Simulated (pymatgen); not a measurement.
# LiNH₂: X-ray and neutron lines compared

LiNH₂ in the monoclinic space group Cc; a = 3.526 Å, b = 7.150 Å, c = 5.638 Å and β = 105.9° (computed by DFT). The two patterns below are simulations from the same structure, for Cu Kα₁ radiation (1.5406 Å) and neutrons of 1 Å (without magnetic scattering). The axis d doesn’t depend on the wavelength, so lines of the same planes stand at the same place.

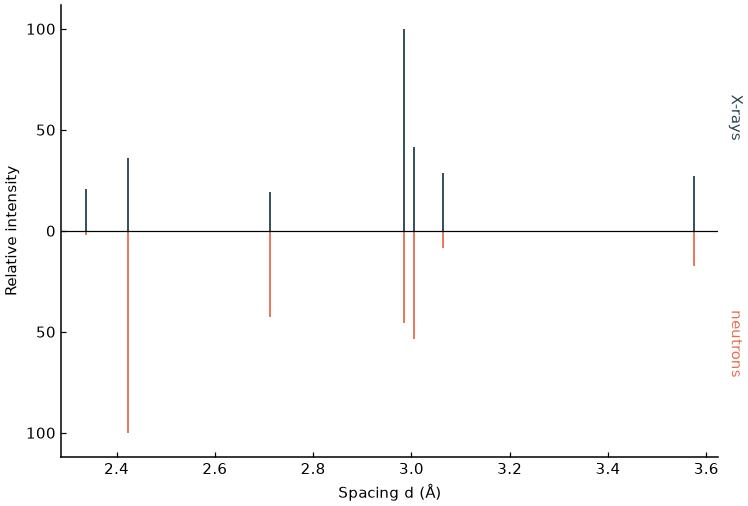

In the range that both cover, (021) (d = 2.985 Å) is the strongest line with X-rays and (111) (d = 2.424 Å) with neutrons. (111) goes from 36 % with X-rays to 100 % with neutrons. (021) goes from 100 % with X-rays to 46 % with neutrons. X-rays scatter from electrons, so N with 7 of them outweighs H with 1, and the atoms' scattering falls off towards small d. Neutrons scatter from nuclei, without such a fall-off, and with scattering lengths that have nothing to do with the number of electrons: 9.4 fm for N, −1.9 fm for Li and −3.7 fm for H. The negative sign of Li and H means a phase opposite to that of the other nuclei. Both patterns are scaled to their strongest line in the range shown; lines under about 1 % are missing. Whether LiNH₂ takes this structure at room conditions isn't tested here.

Wall times of the underlying runs (pymatgen, LiH2N), all on 1 thread of Arm Neoverse V1, shared host:

| run | wall time |
| --- | --- |
| X-ray powder pattern | 1.5 s |
| neutron powder pattern | 1.9 s |
